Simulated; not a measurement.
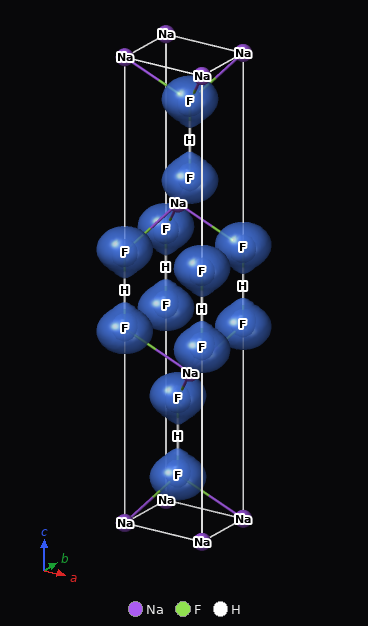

Figure 1: NaHF2. Isosurface of the ELF at 0.75 (blue), seen slightly off an axis. Only the valence region is drawn (cores and ρ < 0.01 e/Å³ removed). Sticks mark near contacts.

Space group R-3m; computed pressure about 2 GPa in this cell.

Computed with an electronic-structure code, Kohn-Sham DFT of a periodic cell, PBE, built-in PAW.

### Describe the localisation domains.

The ELF exceeds this value in six regions on F in which the atom's valence shell and bonds are merged, counted in one cell of 12 atoms. Any copies at cell faces, edges or corners count once. Along the contacts the grid gives the following. F–H (1.13 Å): the ELF peaks at about 0.80 between the atoms. Na–F (2.32 Å): the ELF is about 0.05 at the midpoint; an ionic contact with no shared pair.

### Does the calculation give a band gap?

It is gapped, with a Kohn–Sham gap of 7.0 eV on the k-point mesh (the band edges may lie off the mesh, which would make the gap smaller).

The PBE single point behind this (4 atoms in its input) took 2.3 s of wall time on 2 threads of Intel Xeon at 2.7 GHz, with a peak memory of 0.37 GiB. The host was shared, so the time is rough. The program was a development build.
